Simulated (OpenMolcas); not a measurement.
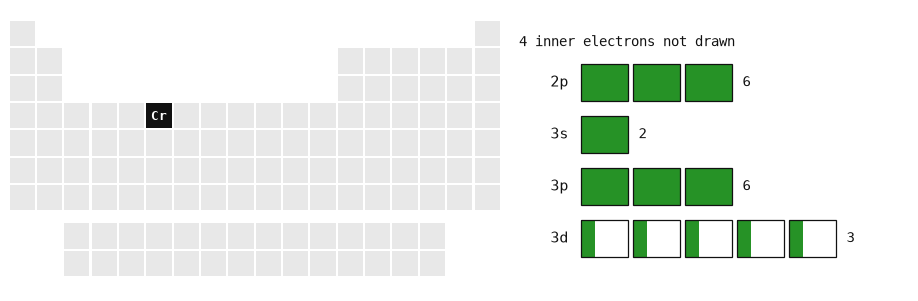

Figure 1. Left, the place of chromium in the periodic table; right, the outer shells of the leading configuration of the lowest level: a box for each of the 2l + 1 orbitals, shaded by the share of the shell that is filled, with the electron count at the right.

**Multiconfigurational calculation for Cr³⁺**

Cr³⁺, among 4 point charges of −2 e at 2.02 Å, square (D4h), whose field is part of the energies. Computed at this level: state-averaged SS-CASPT2, IPEA shift 0.25, imaginary shift 0.1 hartree, closed shells 3s 3p correlated, active space 3 electrons in the shell 3d, basis ANO-RCC-VDZP, DKH2 scalar Hamiltonian, spin-orbit coupling by RASSI with atomic mean-field integrals (OpenMolcas).

**Log (extracts)**
```
--- CASPT2 ---
Orbital specifications:
      -----------------------

      Symmetry species                           1   2
                                                ag  au
      Frozen orbitals                            2   3
      Inactive orbitals                          1   3
      Active orbitals                            5   0
      Secondary orbitals                         7  13
      Deleted orbitals                           0   0
      Number of basis functions                 15  19
Type of calculation                        SS-CASPT2
      Fock operator                              state-specific
      IPEA shift                                 0.25
      Real shift                                 0.00
      Imaginary shift                            0.10
      The input orbitals will be transformed to quasi-canonical
Reference energy:       -1054.0784780913
      E2 (Non-variational):      -0.2601335998
      Shift correction:          -0.0000981845
      E2 (Variational):          -0.2602317843
      Total energy:           -1054.3387098756
      Residual norm:              0.0000000955
      Reference weight:           0.95701
      Contributions to the CASPT2 correlation energy
      Active & Virtual Only:         -0.0178486297
      One Inactive Excited:          -0.1126031190
      Two Inactive Excited:          -0.1296818511
Reference energy:       -1054.0784780913
      E2 (Non-variational):      -0.2601335941
      Shift correction:          -0.0000981844
      E2 (Variational):          -0.2602317785
      Total energy:           -1054.3387098698
      Residual norm:              0.0000000955
      Reference weight:           0.95701
      Contributions to the CASPT2 correlation energy
      Active & Virtual Only:         -0.0178486264
      One Inactive Excited:          -0.1126031166
      Two Inactive Excited:          -0.1296818511
::    CASPT2 Root  1     Total energy:  -1054.33870988
::    CASPT2 Root  2     Total energy:  -1054.33870987
::    CASPT2 Root  3     Total energy:  -1054.34024737
::    CASPT2 Root  4     Total energy:  -1054.32520812
::    CASPT2 Root  5     Total energy:  -1054.31276194
::    CASPT2 Root  6     Total energy:  -1054.31276194
::    CASPT2 Root  7     Total energy:  -1054.30434222
::    CASPT2 Root  8     Total energy:  -1054.25869925
::    CASPT2 Root  9     Total energy:  -1054.21504871
::    CASPT2 Root 10     Total energy:  -1054.21504872
--- CASPT2 ---
Orbital specifications:
      -----------------------

      Symmetry species                           1   2
                                                ag  au
      Frozen orbitals                            2   3
      Inactive orbitals                          1   3
      Active orbitals                            5   0
      Secondary orbitals                         7  13
      Deleted orbitals                           0   0
      Number of basis functions                 15  19
Type of calculation                        SS-CASPT2
      Fock operator                              state-specific
      IPEA shift                                 0.25
      Real shift                                 0.00
      Imaginary shift                            0.10
      The input orbitals will be transformed to quasi-canonical
Reference energy:       -1054.0037647689
      E2 (Non-variational):      -0.2718975786
      Shift correction:          -0.0001432769
      E2 (Variational):          -0.2720408555
      Total energy:           -1054.2758056243
      Residual norm:              0.0000003094
      Reference weight:           0.95224
      Contributions to the CASPT2 correlation energy
      Active & Virtual Only:         -0.0238877046
      One Inactive Excited:          -0.1165101242
      Two Inactive Excited:          -0.1314997498
Reference energy:       -1054.0037647689
      E2 (Non-variational):      -0.2718975889
      Shift correction:          -0.0001432774
      E2 (Variational):          -0.2720408662
      Total energy:           -1054.2758056351
      Residual norm:              0.0000003094
      Reference weight:           0.95224
      Contributions to the CASPT2 correlation energy
      Active & Virtual Only:         -0.0238877140
      One Inactive Excited:          -0.1165101250
      Two Inactive Excited:          -0.1314997498
::    CASPT2 Root  1     Total energy:  -1054.27580562
::    CASPT2 Root  2     Total energy:  -1054.27580564
::    CASPT2 Root  3     Total energy:  -1054.26885884
::    CASPT2 Root  4     Total energy:  -1054.27142803
::    CASPT2 Root  5     Total energy:  -1054.27171591
::    CASPT2 Root  6     Total energy:  -1054.25995720
::    CASPT2 Root  7     Total energy:  -1054.25995720
::    CASPT2 Root  8     Total energy:  -1054.26660279
::    CASPT2 Root  9     Total energy:  -1054.26500618
::    CASPT2 Root 10     Total energy:  -1054.25876809
::    CASPT2 Root 11     Total energy:  -1054.25876810
::    CASPT2 Root 12     Total energy:  -1054.25653537
::    CASPT2 Root 13     Total energy:  -1054.25499875
::    CASPT2 Root 14     Total energy:  -1054.25499874
::    CASPT2 Root 15     Total energy:  -1054.24318594
::    CASPT2 Root 16     Total energy:  -1054.24297535
::    CASPT2 Root 17     Total energy:  -1054.24232268
::    CASPT2 Root 18     Total energy:  -1054.22073997
::    CASPT2 Root 19     Total energy:  -1054.22073998
::    CASPT2 Root 20     Total energy:  -1054.22151257
::    CASPT2 Root 21     Total energy:  -1054.21513341
::    CASPT2 Root 22     Total energy:  -1054.20729857
::    CASPT2 Root 23     Total energy:  -1054.21290471
::    CASPT2 Root 24     Total energy:  -1054.21290469
::    CASPT2 Root 25     Total energy:  -1054.18494531
::    CASPT2 Root 26     Total energy:  -1054.17852089
::    CASPT2 Root 27     Total energy:  -1054.16609515
::    CASPT2 Root 28     Total energy:  -1054.16609515
::    CASPT2 Root 29     Total energy:  -1054.16163277
::    CASPT2 Root 30     Total energy:  -1054.15048713
```

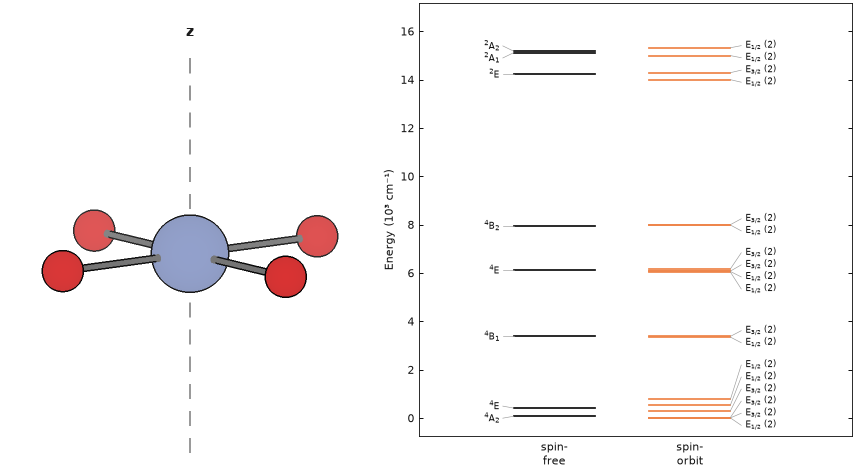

Figure 2. Cr³⁺ (3d³) among 4 point charges of −2 e at 2.02 Å, arranged as: square (D4h), with its levels. Labels give the representation in O, Td, D4 or D3 as the site allows (double group for half-integer spin) where it could be assigned and, in brackets, the degeneracy; spin-free states, where drawn, share the zero of the spin-orbit levels. The ground level is E₁/₂, a Kramers doublet, 100 % from states of spin multiplicity 4. Its principal g values are 1.77, 3.23 and 3.23, easy-plane. The next level lies at 2.3 cm⁻¹ (E₃/₂). The lowest spin-free state is ⁴A₂; of the same spin there follow at 337 cm⁻¹ (⁴E), 3,300 cm⁻¹ (⁴B₁) and 6,030 cm⁻¹ (⁴E) above it.

**Input**
```
&GATEWAY
Coord
1

Cr 0.0 0.0 0.0
Basis=ANO-RCC-VDZP
Group=XYZ
NoMove
AngMom=0.0 0.0 0.0
AMFI
XField
2 Angstrom 0
2.020000 0.000000 0.000000 -2.000000
0.000000 2.020000 0.000000 -2.000000
&SEWARD
&RASSCF
FileOrb=start.orb
Symmetry=1
Spin=4
nActEl=3 0 0
Inactive=3 6
Ras2=5 0
CIRoot=10 10 1
SDav=10
CIMx=300
Iter=120 100
PrWF=0.3
OrbListing=Nothing
MaxOrb=0
>>> COPY $Project.JobIph JOB001
&RASSCF
FileOrb=start.orb
Symmetry=1
Spin=2
nActEl=3 0 0
Inactive=3 6
Ras2=5 0
CIRoot=40 40 1
SDav=40
CIMx=300
Iter=120 100
PrWF=0.3
OrbListing=Nothing
MaxOrb=0
>>> COPY $Project.JobIph JOB002
&RASSI
NrOfJobIphs=2 10 40
1 2 3 4 5 6 7 8 9 10
1 2 3 4 5 6 7 8 9 10 11 12 13 14 15 16 17 18 19 20 21 22 23 24 25 26 27
28 29 30 31 32 33 34 35 36 37 38 39 40
IphNames
JOB001
JOB002
EJob
SpinOrbit
DIPRint=1.0
SOCoupling=1000.0
Subsets=2
Property=9
'ANGMOM' 1 'ANGMOM' 2 'ANGMOM' 3 'MLTPL  1' 1 'MLTPL  1' 2 'MLTPL  1' 3
'AMFI' 1 'AMFI' 2 'AMFI' 3
SOProperty=3
'ANGMOM' 1 'ANGMOM' 2 'ANGMOM' 3
>>> COPY JOB001 $Project.JobIph
&CASPT2
Multistate=10 1 2 3 4 5 6 7 8 9 10
NoMult
Frozen=2 3
IPEA=0.25
Imaginary=0.1
MaxIter=60
WThr=0.0 0.3 0.05
PrWF=0.5
NoMix
>>> COPY JOB002 $Project.JobIph
&CASPT2
Multistate=40 1 2 3 4 5 6 7 8 9 10 11 12 13 14 15 16 17 18 19 20 21 22
23 24 25 26 27 28 29 30 31 32 33 34 35 36 37 38 39 40
NoMult
Frozen=2 3
IPEA=0.25
Imaginary=0.1
MaxIter=60
WThr=0.0 0.3 0.05
PrWF=0.5
NoMix
```

The file start.orb holds starting orbitals from an earlier step. A driver script formed the levels outside the program, from RASSI's spin-orbit matrix and the CASPT2 energies (for multi-state variants, the effective Hamiltonian), averaged over the components of each term or state. The log and the time are those of the CASPT2 step.

Command:
```bash
OMP_NUM_THREADS=1 MOLCAS_MEM=1689 MOLCAS_PROJECT=a pymolcas a.inp > a.log  # once for each step of the input, in one work folder
```

**Summary**

- outcome: converged
- energy of the lowest spin-free term: −1054.34025 hartree
- energy of the lowest spin-orbit level: −1054.34056 hartree
- CASPT2 correlation energy: −0.2618 hartree
- largest spread among components of a term: 0.0 cm⁻¹
- lowest reference weight: 0.947
- hardware: 1 thread of Intel Xeon (Granite Rapids), 128 GiB of memory available, shared host
- wall time: 1.8 s

**Notes**

Caveats: point charges lack covalency, field too small at true ligand charges.
